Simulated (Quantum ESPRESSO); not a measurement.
Run report: Cd$_{3}$GaHg, single-point calculation (part 1 of 2)

Cd$_{3}$GaHg (5 atoms in the cell), computed with Kohn-Sham DFT of a periodic cell, PBE, SSSP 1.3 efficiency PBE, no spin polarisation (Quantum ESPRESSO 7.5).

The structure was made by swapping elements on the sites of another compound; it need not be a known phase.

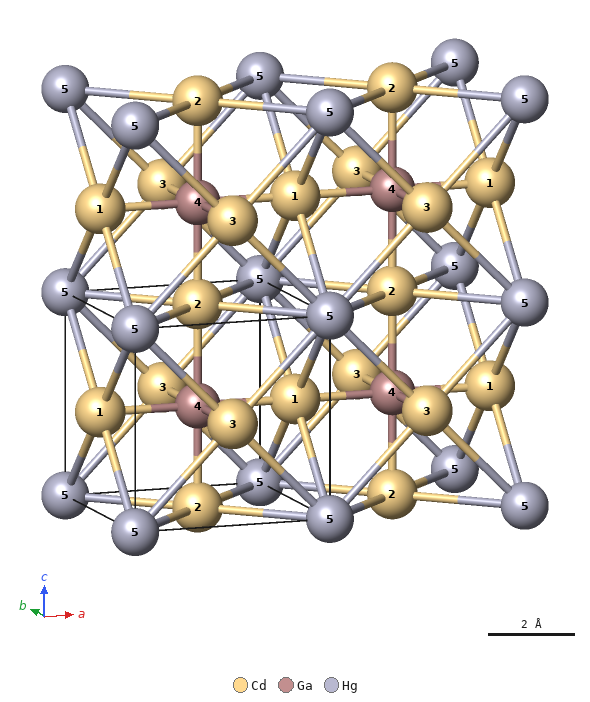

**Figure 1.** The structure (ball-and-stick view of the cell of the calculation, repeated 2 × 1 × 2, seen slightly off an axis; atoms are numbered from 1 in the order of the input). An atom can appear more than once, as a periodic image.

Key numbers:

```json
{"quantity": "outcome", "value": "converged"}
{"quantity": "space group (tolerance 0.01 Å)", "value": "Pm-3m (221)"}
{"quantity": "electrons treated", "value": "69"}
{"quantity": "free energy", "value": "−12989.0962 eV"}
{"quantity": "Fermi energy", "value": "10.894 eV"}
{"quantity": "gap on the k-point mesh", "value": "none (metallic)"}
{"quantity": "pressure", "value": "11.12 GPa"}
{"quantity": "largest force (length of the vector)", "value": "under 0.001 eV/Å"}
{"quantity": "hardware", "value": "1 thread of Intel Xeon @ 2.50GHz (Skylake/Cascade Lake), 16 GiB of memory available, shared host"}
{"quantity": "wall time", "value": "7 min"}
{"quantity": "peak memory", "value": "0.8 GiB"}
```

Spin–orbit coupling is left out, which matters for Hg. The cell is under a pressure of 11.1 GPa at this level, so it is not at its equilibrium volume.

Input file:
```
&CONTROL
  calculation = 'scf'
  prefix = 'pwscf'
  outdir = './tmp'
  pseudo_dir = './pseudo'
  tprnfor = .true.
  tstress = .true.
  disk_io = 'nowf'
/
&SYSTEM
  ibrav = 0
  nat = 5
  ntyp = 3
  ecutwfc = 70
  ecutrho = 560
  nbnd = 46
  occupations = 'smearing'
  smearing = 'fd'
  degauss = 0.00367493
/
&ELECTRONS
  conv_thr = 1d-09
  electron_maxstep = 120
  mixing_beta = 0.5
/
ATOMIC_SPECIES
Cd   112.4140 Cd.pbe-dn-rrkjus_psl.0.3.1.UPF
Ga    69.7230 Ga.pbe-dn-kjpaw_psl.1.0.0.UPF
Hg   200.5920 Hg_ONCV_PBE-1.0.oncvpsp.upf
CELL_PARAMETERS angstrom
   4.8580175600    0.0000000000    0.0000000000
   0.0000000000    4.8580175600    0.0000000000
   0.0000000000    0.0000000000    4.8580175600
ATOMIC_POSITIONS crystal
Cd     0.0000000000    0.5000000000    0.5000000000
Cd     0.5000000000    0.5000000000    0.0000000000
Cd     0.5000000000    0.0000000000    0.5000000000
Ga     0.5000000000    0.5000000000    0.5000000000
Hg     0.0000000000    0.0000000000    0.0000000000
K_POINTS automatic
6 6 6 0 0 0
```

Launch command:
```bash
OMP_NUM_THREADS=1 pw.x -in pw.in > pw.out
```

What the program printed:
```
This program is part of the open-source Quantum ESPRESSO suite
     for quantum simulation of materials; please cite
         "P. Giannozzi et al., J. Phys.:Condens. Matter 21 395502 (2009);
         "P. Giannozzi et al., J. Phys.:Condens. Matter 29 465901 (2017);
         "P. Giannozzi et al., J. Chem. Phys. 152 154105 (2020);
          URL
     in publications or presentations arising from this work. More details at

     file Cd.pbe-dn-rrkjus_psl.0.3.1.UPF: wavefunction(s)  4D renormalized
     file Ga.pbe-dn-kjpaw_psl.1.0.0.UPF: wavefunction(s)  4S renormalized
     Message from routine setup:
     using ibrav=0 with symmetry is DISCOURAGED, use correct ibrav instead

     G-vector sticks info
     --------------------
     sticks:   dense  smooth     PW     G-vecs:    dense   smooth      PW
     Sum        3761    1885    545               173349    61349    9435

     Using Slab Decomposition

     bravais-lattice index     =            0
     lattice parameter (alat)  =       9.1803  a.u.
     unit-cell volume          =     773.7022 (a.u.)^3
     number of atoms/cell      =            5
     number of atomic types    =            3
     number of electrons       =        69.00
     number of Kohn-Sham states=           46
     kinetic-energy cutoff     =      70.0000  Ry
     charge density cutoff     =     560.0000  Ry
     scf convergence threshold =      1.0E-09
     mixing beta               =       0.5000
     number of iterations used =            8  plain     mixing
     Exchange-correlation= PBE
                           (   1   4   3   4   0   0   0)

     celldm(1)=   9.180323  celldm(2)=   0.000000  celldm(3)=   0.000000
     celldm(4)=   0.000000  celldm(5)=   0.000000  celldm(6)=   0.000000

     crystal axes: (cart. coord. in units of alat)
               a(1) = (   1.000000   0.000000   0.000000 )
               a(2) = (   0.000000   1.000000   0.000000 )
               a(3) = (   0.000000   0.000000   1.000000 )

     reciprocal axes: (cart. coord. in units 2 pi/alat)
               b(1) = (  1.000000  0.000000  0.000000 )
               b(2) = (  0.000000  1.000000  0.000000 )
               b(3) = (  0.000000  0.000000  1.000000 )

     PseudoPot. # 1 for Cd read from file:
     Cd.pbe-dn-rrkjus_psl.0.3.1.UPF
     Pseudo is Ultrasoft + core correction, Zval = 12.0
     Generated using "atomic" code by A. Dal Corso  v.5.0.99 svn rev. 10869
     Using radial grid of 1239 points,  6 beta functions with:
                l(1) =   0
                l(2) =   0
                l(3) =   1
                l(4) =   1
                l(5) =   2
                l(6) =   2
     Q(r) pseudized with 0 coefficients

     PseudoPot. # 2 for Ga read from file:
     Ga.pbe-dn-kjpaw_psl.1.0.0.UPF
     Pseudo is Projector augmented-wave + core cor, Zval = 13.0
     Generated using "atomic" code by A. Dal Corso  v.5.1
     Shape of augmentation charge: PSQ
     Using radial grid of 1205 points,  6 beta functions with:
                l(1) =   0
                l(2) =   0
                l(3) =   1
                l(4) =   1
                l(5) =   2
                l(6) =   2
     Q(r) pseudized with 0 coefficients

     PseudoPot. # 3 for Hg read from file:
     Hg_ONCV_PBE-1.0.oncvpsp.upf
     Pseudo is Norm-conserving, Zval = 20.0
     Generated using ONCVPSP code by D. R. Hamann
     Using radial grid of 1262 points,  8 beta functions with:
                l(1) =   0
                l(2) =   0
                l(3) =   1
                l(4) =   1
                l(5) =   2
                l(6) =   2
                l(7) =   3
                l(8) =   3

     atomic species   valence    mass     pseudopotential
     Cd               12.00   112.41400     Cd( 1.00)
     Ga               13.00    69.72300     Ga( 1.00)
     Hg               20.00   200.59200     Hg( 1.00)

     48 Sym. Ops., with inversion, found

   Cartesian axes

     site n.     atom                  positions (alat units)
         1        Cd     tau(   1) = (   0.0000000   0.5000000   0.5000000  )
         2        Cd     tau(   2) = (   0.5000000   0.5000000   0.0000000  )
         3        Cd     tau(   3) = (   0.5000000   0.0000000   0.5000000  )
         4        Ga     tau(   4) = (   0.5000000   0.5000000   0.5000000  )
         5        Hg     tau(   5) = (   0.0000000   0.0000000   0.0000000  )

     number of k points=    20  Fermi-Dirac smearing, width (Ry)=  0.0037
                       cart. coord. in units 2pi/alat
        k(    1) = (   0.0000000   0.0000000   0.0000000), wk =   0.0092593
        k(    2) = (   0.0000000   0.0000000   0.1666667), wk =   0.0555556
        k(    3) = (   0.0000000   0.0000000   0.3333333), wk =   0.0555556
        k(    4) = (   0.0000000   0.0000000  -0.5000000), wk =   0.0277778
        k(    5) = (   0.0000000   0.1666667   0.1666667), wk =   0.1111111
        k(    6) = (   0.0000000   0.1666667   0.3333333), wk =   0.2222222
        k(    7) = (   0.0000000   0.1666667  -0.5000000), wk =   0.1111111
        k(    8) = (   0.0000000   0.3333333   0.3333333), wk =   0.1111111
        k(    9) = (   0.0000000   0.3333333  -0.5000000), wk =   0.1111111
        k(   10) = (   0.0000000  -0.5000000  -0.5000000), wk =   0.0277778
        k(   11) = (   0.1666667   0.1666667   0.1666667), wk =   0.0740741
        k(   12) = (   0.1666667   0.1666667   0.3333333), wk =   0.2222222
        k(   13) = (   0.1666667   0.1666667  -0.5000000), wk =   0.1111111
        k(   14) = (   0.1666667   0.3333333   0.3333333), wk =   0.2222222
        k(   15) = (   0.1666667   0.3333333  -0.5000000), wk =   0.2222222
        k(   16) = (   0.1666667  -0.5000000  -0.5000000), wk =   0.0555556
        k(   17) = (   0.3333333   0.3333333   0.3333333), wk =   0.0740741
        k(   18) = (   0.3333333   0.3333333  -0.5000000), wk =   0.1111111
        k(   19) = (   0.3333333  -0.5000000  -0.5000000), wk =   0.0555556
        k(   20) = (  -0.5000000  -0.5000000  -0.5000000), wk =   0.0092593

     Dense  grid:   173349 G-vectors     FFT dimensions: (  72,  72,  72)

     Smooth grid:    61349 G-vectors     FFT dimensions: (  50,  50,  50)

     Initial potential from superposition of free atoms

     starting charge      68.9823, renormalised to      69.0000
     Starting wfcs are   46 randomized atomic wfcs

     Self-consistent Calculation

     iteration #  1     ecut=    70.00 Ry     beta= 0.50
     Davidson diagonalization with overlap
     ethr =  1.00E-02,  avg # of iterations =  8.1

     Threshold (ethr) on eigenvalues was too large:
     Diagonalizing with lowered threshold

     Davidson diagonalization with overlap
     ethr =  3.72E-04,  avg # of iterations =  7.0

     total energy              =    -954.56987828 Ry
     estimated scf accuracy    <       0.26972548 Ry

     iteration #  2     ecut=    70.00 Ry     beta= 0.50
     Davidson diagonalization with overlap
     ethr =  3.91E-04,  avg # of iterations =  3.2

     total energy              =    -954.65364954 Ry
     estimated scf accuracy    <       0.06032992 Ry

     iteration #  3     ecut=    70.00 Ry     beta= 0.50
     Davidson diagonalization with overlap
     c_bands:  1 eigenvalues not converged
     ethr =  8.74E-05,  avg # of iterations =  7.2

     total energy              =    -954.67777061 Ry
     estimated scf accuracy    <       0.00187809 Ry

     iteration #  4     ecut=    70.00 Ry     beta= 0.50
     Davidson diagonalization with overlap
     c_bands:  1 eigenvalues not converged
     c_bands:  1 eigenvalues not converged
     c_bands:  1 eigenvalues not converged
     c_bands:  1 eigenvalues not converged
     c_bands:  1 eigenvalues not converged
     ethr =  2.72E-06,  avg # of iterations = 14.6

     total energy              =    -954.68082339 Ry
     estimated scf accuracy    <       0.00132045 Ry

     iteration #  5     ecut=    70.00 Ry     beta= 0.50
     Davidson diagonalization with overlap
     c_bands:  1 eigenvalues not converged
     ethr =  1.91E-06,  avg # of iterations =  3.9

     total energy              =    -954.68093474 Ry
     estimated scf accuracy    <       0.00049997 Ry

     iteration #  6     ecut=    70.00 Ry     beta= 0.50
     Davidson diagonalization with overlap
     ethr =  7.25E-07,  avg # of iterations =  2.2

     total energy              =    -954.68093393 Ry
     estimated scf accuracy    <       0.00014021 Ry

     iteration #  7     ecut=    70.00 Ry     beta= 0.50
     Davidson diagonalization with overlap
     ethr =  2.03E-07,  avg # of iterations =  2.5

     total energy              =    -954.68095073 Ry
     estimated scf accuracy    <       0.00000321 Ry

     iteration #  8     ecut=    70.00 Ry     beta= 0.50
     Davidson diagonalization with overlap
     ethr =  4.65E-09,  avg # of iterations = 11.2

     total energy              =    -954.68095950 Ry
     estimated scf accuracy    <       0.00000520 Ry

     iteration #  9     ecut=    70.00 Ry     beta= 0.50
     Davidson diagonalization with overlap
     ethr =  4.65E-09,  avg # of iterations =  6.2

     total energy              =    -954.68095993 Ry
     estimated scf accuracy    <       0.00000179 Ry

     iteration # 10     ecut=    70.00 Ry     beta= 0.50
     Davidson diagonalization with overlap
     ethr =  2.59E-09,  avg # of iterations =  2.0

     total energy              =    -954.68095981 Ry
     estimated scf accuracy    <       0.00000031 Ry

     iteration # 11     ecut=    70.00 Ry     beta= 0.50
     Davidson diagonalization with overlap
     ethr =  4.50E-10,  avg # of iterations =  7.0

     total energy              =    -954.68096009 Ry
     estimated scf accuracy    <       0.00000065 Ry

     iteration # 12     ecut=    70.00 Ry     beta= 0.50
     Davidson diagonalization with overlap
     ethr =  4.50E-10,  avg # of iterations =  1.1

     total energy              =    -954.68096000 Ry
     estimated scf accuracy    <       0.00000041 Ry

     iteration # 13     ecut=    70.00 Ry     beta= 0.50
     Davidson diagonalization with overlap
     ethr =  4.50E-10,  avg # of iterations =  5.2

     total energy              =    -954.68096003 Ry
     estimated scf accuracy    <       0.00000003 Ry

     iteration # 14     ecut=    70.00 Ry     beta= 0.50
     Davidson diagonalization with overlap
     ethr =  3.65E-11,  avg # of iterations =  7.8

     total energy              =    -954.68096005 Ry
     estimated scf accuracy    <       0.00000003 Ry

     iteration # 15     ecut=    70.00 Ry     beta= 0.50
     Davidson diagonalization with overlap
     ethr =  3.65E-11,  avg # of iterations =  1.1

     total energy              =    -954.68096005 Ry
     estimated scf accuracy    <       0.00000002 Ry

     iteration # 16     ecut=    70.00 Ry     beta= 0.50
     Davidson diagonalization with overlap
     ethr =  3.09E-11,  avg # of iterations =  1.0

     total energy              =    -954.68096005 Ry
     estimated scf accuracy    <       0.00000003 Ry

     iteration # 17     ecut=    70.00 Ry     beta= 0.50
     Davidson diagonalization with overlap
     ethr =  3.09E-11,  avg # of iterations =  2.0

     total energy              =    -954.68096005 Ry
     estimated scf accuracy    <          4.3E-09 Ry

     iteration # 18     ecut=    70.00 Ry     beta= 0.50
     Davidson diagonalization with overlap
     ethr =  6.24E-12,  avg # of iterations =  6.5

     total energy              =    -954.68096005 Ry
     estimated scf accuracy    <          3.5E-09 Ry

     iteration # 19     ecut=    70.00 Ry     beta= 0.50
     Davidson diagonalization with overlap
     ethr =  5.05E-12,  avg # of iterations =  2.0
```
